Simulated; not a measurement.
**BF2 (quartet): correlated methods under varied settings**

Aim: run BF2 (quartet) at one geometry under a spread of methods and options, and see what each costs and gives.

Program: an electronic-structure code, Gaussian basis. Level of theory: the settings change from run to run. These are calculated values, not measurements.

29 further runs of the same task are left out: 3 for a known fault of the program, 13 that didn't finish, 13 set aside as unsound or not needed.

## 1. What is computed

The geometry is a PBE0/def2-TZVP stationary point (not a proven minimum).

3 atoms, charge 0, spin multiplicity 4.

Atoms are counted from 1 here; the program's logs count them from 0.

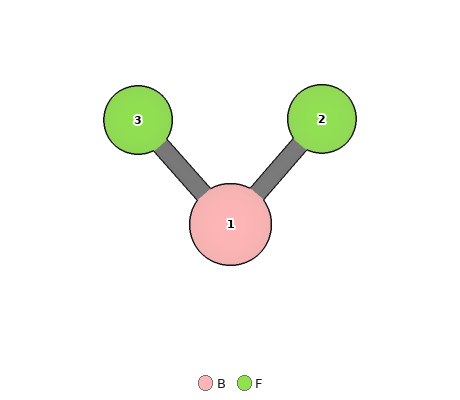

The geometry (boron pink, fluorine green); atoms are numbered from 1 in the order of the file.

## 2. CCSD on UHF/def2-SVP

Contents of in.yaml:

```yaml
crystal:
  periodic: [false, false, false]
  atoms:
    - {symbol: B, position_ang: [0.000000, -0.860948, 0.000000]}
    - {symbol: F, position_ang: [0.000000, 0.244960, -0.967951]}
    - {symbol: F, position_ang: [0.000000, 0.244960, 0.967951]}
basis:
  gaussian: {orbitals: def2-SVP}
magnetization: {spin_polarized: true, initial_magnetization: 3}
correlation: {method: ccsd, electrons: outside_noble_gas}
accuracy: high
```

Launch:

```console
$ dft run in.yaml --threads 1 --pin off --events-out ev --progress --plain --max-ram 2393MiB
```

Standard output, cut to the lines that bear on the results:

```text
Functional definition: HF
  name "HF"
  cite "Fock, Z. Phys. 61, 126 (1930) doi:10.1007/BF01340294"
  parent pbe
[...]
842 factors; integrals over basis functions are off by at most 2.6e-9 eV
[...]
mean field -6071.93799867 eV, -223.1396057438 hartree, gradient 1.5e-8 eV, S^2 3.763146; 17 other end points of the search recorded, 0 dependent functions left out
determinant -6071.93799867 eV, -223.1396057438 hartree, with singles and doubles -6083.31541950 eV, -223.5577182474 hartree
determinant -6071.85775666 eV, -223.1366569043 hartree, with singles and doubles -6083.37473452 eV, -223.5598980341 hartree
determinant -6071.09142192 eV, -223.1084946220 hartree, with singles and doubles -6081.86514259 eV, -223.5044215540 hartree
determinant -6070.43413726 eV, -223.0843398563 hartree, with singles and doubles -6082.08089762 eV, -223.5123504051 hartree
determinant -6069.38752726 eV, -223.0458776480 hartree, with singles and doubles -6080.08961670 eV, -223.4391721811 hartree
determinant -6068.76634610 eV, -223.0230496615 hartree, with singles and doubles -6080.24127401 eV, -223.4447454841 hartree
determinant -6068.71599878 eV, -223.0211994318 hartree, with singles and doubles -6080.13050924 eV, -223.4406749541 hartree
determinant -6068.57257443 eV, -223.0159286839 hartree, with singles and doubles -6080.23512047 eV, -223.4445193458 hartree
determinant -6071.93799867 eV, -223.1396057438 hartree, with singles and doubles -6083.34881863 eV, -223.5589456426 hartree
determinant -6071.85775666 eV, -223.1366569043 hartree, with singles and doubles -6083.37712132 eV, -223.5599857475 hartree
3 core orbitals not correlated: weight in the atoms' cores, before any rotation towards them, 1.000 or more for the frozen orbitals, at most 0.000 for the correlated occupied ones
reference -6071.85775666 eV, -223.1366569043 hartree; 10, 7 occupied and 29, 32 virtual orbitals, 842 factors
second order -11.11301116 eV of doubles, -0.00000000 eV of singles
cycle   1  -11.01987739 eV  change   -9.5e-1 eV  update   6.6e-2
[...]
cycle  26  -11.51936930 eV  change    1.7e-9 eV  update   1.0e-9
WARN: these amplitudes may be one of several solutions (largest doubles amplitude 0.07, level shift 6.05 eV)
Total energy: -6083.37712596 eV, -223.5599859181 hartree
```

It took 13 s on 1 thread of Arm Neoverse V1, shared host.

From the report: ⟨S²⟩ of the determinant 3.777 (pure quartet: 3.75); correlation -11.5194 eV; T1 0.019; largest double amplitude 0.07. The report flags that the cluster equations may have other roots.

## 3. CCSD(T)/STO-3G

Changes to in.yaml since step 2:

```diff
@@ -7,5 +7,6 @@
 basis:
-  gaussian: {orbitals: def2-SVP}
+  gaussian: {orbitals: STO-3G}
 magnetization: {spin_polarized: true, initial_magnetization: 3}
-correlation: {method: ccsd, electrons: outside_noble_gas}
-accuracy: high
+hamiltonian: {xc: {name: B3LYP}}
+correlation: {method: ccsd_t, electrons: outside_noble_gas}
+scf: {lower_state_search: full}
```

Launched as before.

Standard output, cut to the lines that bear on the results:

```text
Functional definition: B3LYP
  name "B3LYP"
  cite "Stephens, Devlin, Chabalowski & Frisch, J. Phys. Chem. 98, 11623 (1994) doi:10.1021/j100096a001"
  cite "Becke, Phys. Rev. A 38, 3098 (1988) doi:10.1103/PhysRevA.38.3098"
  cite "Lee, Yang & Parr, Phys. Rev. B 37, 785 (1988) doi:10.1103/PhysRevB.37.785"
  cite "Vosko, Wilk & Nusair, Can. J. Phys. 58, 1200 (1980) doi:10.1139/p80-159"
[...]
211 factors; integrals over basis functions are off by at most 2.7e-5 eV
[...]
mean field -6015.88165103 eV, -221.0795729645 hartree, gradient 5.2e-6 eV, S^2 3.751299; 6 other end points of the search recorded, 0 dependent functions left out
3 core orbitals not correlated: weight in the atoms' cores, before any rotation towards them, 1.000 or more for the frozen orbitals, at most 0.000 for the correlated occupied ones
reference -5992.33557024 eV, -220.2142704553 hartree; 10, 7 occupied and 2, 5 virtual orbitals, 211 factors
second order -1.86732488 eV of doubles, -0.29386416 eV of singles
cycle   1  -1.92716269 eV  change   -5.0e-1 eV  update   5.7e-2
[...]
cycle  15  -2.49238681 eV  change   -1.3e-7 eV  update   3.4e-6
perturbative correction -0.15018368 eV, -0.0055191484 hartree
WARN: these amplitudes may be one of several solutions (largest doubles amplitude 0.11, level shift 13.65 eV)
Total energy: -5994.97814072 eV, -220.3113831294 hartree
```

It took 1.8 s on 1 thread of Arm Neoverse V1, shared host.

From the report: ⟨S²⟩ of the determinant 3.751 (pure quartet: 3.75); correlation -2.6426 eV; T1 0.016; largest double amplitude 0.11. The orbitals are Kohn-Sham ones, so correlation energy and T1 don't compare with those on Hartree-Fock orbitals. The report flags that the cluster equations may have other roots.

## 4. BCCD(T) on UHF/cc-pVDZ

Contents of in.yaml:

```yaml
crystal:
  periodic: [false, false, false]
  atoms:
    - {symbol: B, position_ang: [0.000000, -0.860948, 0.000000]}
    - {symbol: F, position_ang: [0.000000, 0.244960, -0.967951]}
    - {symbol: F, position_ang: [0.000000, 0.244960, 0.967951]}
basis:
  gaussian: {orbitals: cc-pVDZ}
magnetization: {spin_polarized: true, initial_magnetization: 3}
correlation: {method: bccd_t, electrons: outside_noble_gas, diis_vectors: 2}
scf: {omitted_lower_state_checks: [cluster_reference]}
output: {forces: true}
```

Launched as before.

Standard output, cut to the lines that bear on the results:

```text
Functional definition: HF
  name "HF"
  cite "Fock, Z. Phys. 61, 126 (1930) doi:10.1007/BF01340294"
  parent pbe
[...]
391 factors; integrals over basis functions are off by at most 4.4e-4 eV
[...]
mean field -6077.20445347 eV, -223.3331443879 hartree, gradient 3.9e-6 eV, S^2 3.763806; 11 other end points of the search recorded, 0 dependent functions left out
3 core orbitals not correlated: weight in the atoms' cores, before any rotation towards them, 1.000 or more for the frozen orbitals, at most 0.000 for the correlated occupied ones
reference -6077.20445347 eV, -223.3331443879 hartree; 10, 7 occupied and 29, 32 virtual orbitals, 391 factors
second order -10.71997215 eV of doubles, -0.00000000 eV of singles
cycle   1  -10.83990054 eV  change   -1.2e-1 eV  update   1.1e-1
[...]
cycle  39  -11.48535422 eV  change   -1.2e-7 eV  update   4.4e-7
perturbative correction -0.29553406 eV, -0.0108606762 hartree
[...]
Total energy: -6088.98534174 eV, -223.7660840465 hartree
Atom 0 at     0.000000    -0.860948     0.000000 Å, force     0.000000    -1.626186     0.000233 eV/Å
Atom 1 at     0.000000     0.244960    -0.967951 Å, force    -0.000000     0.813225    -0.728619 eV/Å
Atom 2 at     0.000000     0.244960     0.967951 Å, force    -0.000000     0.812961     0.728386 eV/Å
Dipole moment:     0.000000     0.081944    -0.000003 e Å
Checks for a lower state left out: cluster_reference
```

It took 9 s on 1 thread of Arm Neoverse V1, shared host.

From the report: ⟨S²⟩ of the determinant 3.764 (pure quartet: 3.75); correlation -11.7809 eV; largest double amplitude 0.07.

## 5. HF/6-31G

Contents of in.yaml:

```yaml
crystal:
  periodic: [false, false, false]
  atoms:
    - {symbol: B, position_ang: [0.000000, -0.860948, 0.000000]}
    - {symbol: F, position_ang: [0.000000, 0.244960, -0.967951]}
    - {symbol: F, position_ang: [0.000000, 0.244960, 0.967951]}
basis:
  gaussian: {orbitals: 6-31G}
magnetization: {spin_polarized: false, initial_magnetization: 3}
hamiltonian: {xc: hf, pseudopotentials: {relativity: scalar}}
output: {forces: true, orbitals: {seedname: orbitals}}
```

Launched as before.

Standard output, cut to the lines that bear on the results:

```text
Functional definition: HF
  name "HF"
  cite "Fock, Z. Phys. 61, 126 (1930) doi:10.1007/BF01340294"
  parent pbe
[...]
278 factors; integrals over basis functions are off by at most 1.5e-4 eV
[...]
mean field -6080.14703561 eV, -223.4412822871 hartree, gradient 2.7e-5 eV, S^2 3.750000; 4 other end points of the search recorded, 0 dependent functions left out
[...]
reference -6080.14703561 eV, -223.4412822871 hartree; 13, 10 occupied and 14, 17 virtual orbitals, 278 factors
WARN: the results are in doubt because the forces break the atoms' symmetry
Total energy: -6080.14703561 eV, -223.4412822871 hartree
Relativity: scalar
Atom 0 at     0.000000    -0.860948     0.000000 Å, force     0.000000    -2.686961     3.983744 eV/Å
Atom 1 at     0.000000     0.244960    -0.967951 Å, force     0.000000     3.619243    -4.158070 eV/Å
Atom 2 at     0.000000     0.244960     0.967951 Å, force    -0.000000    -0.932282     0.174326 eV/Å
Dipole moment:     0.000000    -0.125242    -0.526370 e Å
In doubt: the forces break the atoms' symmetry
```

Run time: 0.33 s. Hardware: 1 thread of Arm Neoverse V1, shared host.

Mind the lines of doubt at the end of the log.

## 6. MP2 on UHF/cc-pVDZ

Contents of in.yaml:

```yaml
crystal:
  periodic: [false, false, false]
  atoms:
    - {symbol: B, position_ang: [0.000000, -0.860948, 0.000000]}
    - {symbol: F, position_ang: [0.000000, 0.244960, -0.967951]}
    - {symbol: F, position_ang: [0.000000, 0.244960, 0.967951]}
basis:
  gaussian: {orbitals: cc-pVDZ}
magnetization: {spin_polarized: true, initial_magnetization: 3}
correlation: {method: mp2, electrons: outside_noble_gas}
output: {forces: true}
```

Launched as before.

Standard output, cut to the lines that bear on the results:

```text
Functional definition: HF
  name "HF"
  cite "Fock, Z. Phys. 61, 126 (1930) doi:10.1007/BF01340294"
  parent pbe
[...]
391 factors; integrals over basis functions are off by at most 4.4e-4 eV
[...]
mean field -6077.20445347 eV, -223.3331443879 hartree, gradient 3.9e-6 eV, S^2 3.763806; 11 other end points of the search recorded, 0 dependent functions left out
3 core orbitals not correlated: weight in the atoms' cores, before any rotation towards them, 1.000 or more for the frozen orbitals, at most 0.000 for the correlated occupied ones
reference -6077.20445347 eV, -223.3331443879 hartree; 10, 7 occupied and 29, 32 virtual orbitals, 391 factors
second order -10.71997215 eV of doubles, -0.00000000 eV of singles
[...]
WARN: the results are in doubt because the forces break the atoms' symmetry
Total energy: -6087.92442562 eV, -223.7270960983 hartree
Atom 0 at     0.000000    -0.860948     0.000000 Å, force     0.000000    -1.688813     0.925876 eV/Å
Atom 1 at     0.000000     0.244960    -0.967951 Å, force     0.000000     1.373325     0.844907 eV/Å
Atom 2 at     0.000000     0.244960     0.967951 Å, force    -0.000000     0.315487    -1.770783 eV/Å
Dipole moment:    -0.000000     0.054920    -0.099898 e Å
In doubt: the forces break the atoms' symmetry
```

Run time: 1.1 s. Hardware: 1 thread of Arm Neoverse V1, shared host.

From the report: ⟨S²⟩ of the determinant 3.764 (pure quartet: 3.75). Mind the lines of doubt at the end of the log.

## 7. CASCI(3,4)/STO-3G

Contents of in.yaml:

```yaml
crystal:
  periodic: [false, false, false]
  atoms:
    - {symbol: B, position_ang: [0.000000, -0.860948, 0.000000]}
    - {symbol: F, position_ang: [0.000000, 0.244960, -0.967951]}
    - {symbol: F, position_ang: [0.000000, 0.244960, 0.967951]}
basis:
  gaussian: {orbitals: STO-3G, point_charges: [{charge: 0.50, position_ang: [2.791, -0.469, -0.892]}]}
magnetization: {spin_polarized: false, initial_magnetization: 3}
correlation: {active_space: {window: {electrons: 3, orbitals: 4}, fixed_orbitals: true}}
accuracy: high
```

Same command.

Standard output:

```text
Functional definition: HF
  name "HF"
  cite "Fock, Z. Phys. 61, 126 (1930) doi:10.1007/BF01340294"
  parent pbe
  exchange = exact_x
  correlation = 0
252 factors; integrals over basis functions are off by at most 4.6e-8 eV
mean field evaluation 1: about -5991.4905 eV, gradient 9.7e0 eV
mean field evaluation 2: about -5991.6088 eV, gradient 9.7e0 eV
mean field evaluation 4: about -5992.6758 eV, gradient 1.5e0 eV
mean field evaluation 8: about -5992.7000 eV, gradient 9.3e-1 eV
mean field evaluation 16: about -5992.9089 eV, gradient 5.4e-2 eV
mean field evaluation 32: about -5992.6937 eV, gradient 2.0e0 eV
mean field -5992.90893382 eV, -220.2353411783 hartree, gradient 2.6e-8 eV, S^2 3.750000; 5 other end points of the search recorded, 0 dependent functions left out
reference -5992.90893382 eV, -220.2353411783 hartree; 13, 10 occupied and 2, 5 virtual orbitals, 252 factors
state -5992.90893382 eV, -220.2353411783 hartree
Total energy: -5992.90893382 eV, -220.2353411783 hartree
```

It took 0.19 s on 1 thread of Arm Neoverse V1, shared host.

From the report: 4 determinants; active occupations 1.00, 1.00, 1.00, 0.00. With so small a space the active step adds no correlation: the energy is the mean field's.

## 8. BCCD on ROHF/cc-pVDZ

Contents of in.yaml:

```yaml
crystal:
  periodic: [false, false, false]
  atoms:
    - {symbol: B, position_ang: [0.000000, -0.860948, 0.000000]}
    - {symbol: F, position_ang: [0.000000, 0.244960, -0.967951]}
    - {symbol: F, position_ang: [0.000000, 0.244960, 0.967951]}
basis:
  gaussian: {orbitals: cc-pVDZ}
magnetization: {spin_polarized: false, initial_magnetization: 3}
correlation: {method: bccd, electrons: outside_noble_gas, diis_vectors: 4}
accuracy: high
scf: {lower_state_search: off}
```

The command is unchanged.

Standard output, cut to the lines that bear on the results:

```text
Functional definition: HF
  name "HF"
  cite "Fock, Z. Phys. 61, 126 (1930) doi:10.1007/BF01340294"
  parent pbe
[...]
847 factors; integrals over basis functions are off by at most 2.6e-9 eV
[...]
mean field -6076.69495028 eV, -223.3144204910 hartree, gradient 1.9e-8 eV, S^2 3.750000; 0 other end points of the search recorded, 0 dependent functions left out
3 core orbitals not correlated: weight in the atoms' cores, before any rotation towards them, 1.000 or more for the frozen orbitals, at most 0.000 for the correlated occupied ones
reference -6076.69495028 eV, -223.3144204910 hartree; 10, 7 occupied and 29, 32 virtual orbitals, 847 factors
second order -11.64017812 eV of doubles, -0.26683218 eV of singles
cycle   1  -11.55096542 eV  change    -1.1e0 eV  update   6.0e-2
[...]
cycle  30  -11.99448483 eV  change   3.4e-10 eV  update  7.4e-10
WARN: these amplitudes may be one of several solutions (largest doubles amplitude 0.07, level shift 8.55 eV)
Total energy: -6088.68943511 eV, -223.7552096785 hartree
Checks for a lower state left out: stability, starts, cluster_reference, orbital_swaps, neighbouring_geometries, increment
```

Run time: 3 s. Hardware: 1 thread of Arm Neoverse V1, shared host.

From the report: correlation -11.9945 eV; largest double amplitude 0.07. The report flags that the cluster equations may have other roots.

## 9. CCSD on ROHF/cc-pVDZ

Changes to in.yaml since step 8:

```diff
@@ -9,4 +9,3 @@
 magnetization: {spin_polarized: false, initial_magnetization: 3}
-correlation: {method: bccd, electrons: outside_noble_gas, diis_vectors: 4}
-accuracy: high
-scf: {lower_state_search: off}
+correlation: {method: ccsd, electrons: outside_noble_gas}
+output: {forces: true}
```

The command is unchanged.

Standard output, cut to the lines that bear on the results:

```text
Functional definition: HF
  name "HF"
  cite "Fock, Z. Phys. 61, 126 (1930) doi:10.1007/BF01340294"
  parent pbe
[...]
391 factors; integrals over basis functions are off by at most 4.4e-4 eV
[...]
mean field -6076.98783648 eV, -223.3251838603 hartree, gradient 6.2e-6 eV, S^2 3.750000; 14 other end points of the search recorded, 0 dependent functions left out
[...]
determinant -6076.98783648 eV, -223.3251838603 hartree, with singles and doubles -6088.63123446 eV, -223.7530708438 hartree
determinant -6076.69475711 eV, -223.3144133921 hartree, with singles and doubles -6088.70865309 eV, -223.7559159261 hartree
determinant -6076.21469047 eV, -223.2967712686 hartree, with singles and doubles -6087.21059826 eV, -223.7008634267 hartree
determinant -6075.31331932 eV, -223.2636464896 hartree, with singles and doubles -6087.42781376 eV, -223.7088459489 hartree
[...]
determinant -6076.69475711 eV, -223.3144133921 hartree, with singles and doubles -6088.71059248 eV, -223.7559871974 hartree
3 core orbitals not correlated: weight in the atoms' cores, before any rotation towards them, 1.000 or more for the frozen orbitals, at most 0.000 for the correlated occupied ones
reference -6076.69475711 eV, -223.3144133921 hartree; 10, 7 occupied and 29, 32 virtual orbitals, 391 factors
second order -11.64014886 eV of doubles, -0.26683337 eV of singles
cycle   1  -11.50340941 eV  change    -1.1e0 eV  update   6.1e-2
[...]
cycle  16  -12.01584048 eV  change    7.1e-7 eV  update   2.4e-7
WARN: these amplitudes may be one of several solutions (largest doubles amplitude 0.07, level shift 8.55 eV)
[...]
Total energy: -6088.71059759 eV, -223.7559873853 hartree
Atom 0 at     0.000000    -0.860948     0.000000 Å, force     0.000000    -1.516228     0.000000 eV/Å
Atom 1 at     0.000000     0.244960    -0.967951 Å, force    -0.000000     0.758114    -0.582297 eV/Å
Atom 2 at     0.000000     0.244960     0.967951 Å, force    -0.000000     0.758114     0.582297 eV/Å
Dipole moment:     0.000000     0.068292    -0.000000 e Å
```

Run time: 11 s. Hardware: 1 thread of Arm Neoverse V1, shared host.

From the report: correlation -12.0158 eV; T1 0.021; largest double amplitude 0.07. The report flags that the cluster equations may have other roots.

## 10. BCCD/cc-pVDZ

Contents of in.yaml:

```yaml
crystal:
  periodic: [false, false, false]
  atoms:
    - {symbol: B, position_ang: [0.000000, -0.860948, 0.000000]}
    - {symbol: F, position_ang: [0.000000, 0.244960, -0.967951]}
    - {symbol: F, position_ang: [0.000000, 0.244960, 0.967951]}
basis:
  gaussian: {orbitals: cc-pVDZ}
magnetization: {spin_polarized: true, initial_magnetization: 3}
hamiltonian: {xc: {name: r2SCAN}}
correlation: {method: bccd, electrons: valence}
accuracy: high
```

The command is unchanged.

Standard output, cut to the lines that bear on the results:

```text
Functional definition: r2SCAN
  name "r2SCAN"
  cite "Furness, Kaplan, Ning, Perdew & Sun, J. Phys. Chem. Lett. 11, 8208 (2020) doi:10.1021/acs.jpclett.0c02405"
  cite "Furness, Kaplan, Ning, Perdew & Sun, J. Phys. Chem. Lett. 11, 9248 (2020) doi:10.1021/acs.jpclett.0c03077"
  parent r2scan
[...]
847 factors; integrals over basis functions are off by at most 2.6e-9 eV
[...]
mean field -6100.86234127 eV, -224.2025557286 hartree, gradient 3.4e-8 eV, S^2 3.755473; 0 other end points of the search recorded, 0 dependent functions left out
3 core orbitals not correlated: weight in the atoms' cores, before any rotation towards them, 1.000 or more for the frozen orbitals, at most 0.000 for the correlated occupied ones
reference -6076.55219457 eV, -223.3091743153 hartree; 10, 7 occupied and 29, 32 virtual orbitals, 847 factors
second order -11.98273704 eV of doubles, -0.38237454 eV of singles
cycle   1  -11.68844112 eV  change    -1.1e0 eV  update   5.3e-2
[...]
cycle  29  -12.10444597 eV  change   2.2e-10 eV  update  6.4e-10
WARN: these amplitudes may be one of several solutions (largest doubles amplitude 0.07, level shift 9.18 eV)
Total energy: -6088.65664053 eV, -223.7540044999 hartree
```

It took 8 s on 1 thread of Arm Neoverse V1, shared host.

From the report: ⟨S²⟩ of the determinant 3.755 (pure quartet: 3.75); correlation -12.1044 eV; largest double amplitude 0.07. The report flags that the cluster equations may have other roots.

## 11. All runs side by side

 † marks a result that the program doubts.

```tsv
level	correlated	functions	energy (eV)	time
CCSD on UHF/def2-SVP †	outside noble gas	42	-6083.3771	13 s
CCSD(T)/STO-3G (on B3LYP orbitals) †	outside noble gas	15	-5994.9781	1.8 s
BCCD(T) on UHF/cc-pVDZ	outside noble gas	42	-6088.9853	9 s
HF/6-31G (relativity set) †		27	-6080.1470	0.33 s
MP2 on UHF/cc-pVDZ †	outside noble gas	42	-6087.9244	1.1 s
CASCI(3,4)/STO-3G (beside a point charge)		15	-5992.9089	0.19 s
BCCD on ROHF/cc-pVDZ †	outside noble gas	42	-6088.6894	3 s
CCSD on ROHF/cc-pVDZ †	outside noble gas	42	-6088.7106	11 s
BCCD/cc-pVDZ (on r2SCAN orbitals) †	valence	42	-6088.6566	8 s
```

## 12. What came out

| quantity | value |
| --- | --- |
| runs | 9 |
| quickest | CASCI(3,4)/STO-3G (beside a point charge), 0.19 s |
| slowest | CCSD on UHF/def2-SVP †, 13 s |

What this shows: Total energies in different bases, with other cores or another treatment of relativity can't be set against each other. CCSD on UHF/def2-SVP † took 66 times as long as CASCI(3,4)/STO-3G (beside a point charge); the jobs differ in more than the method.
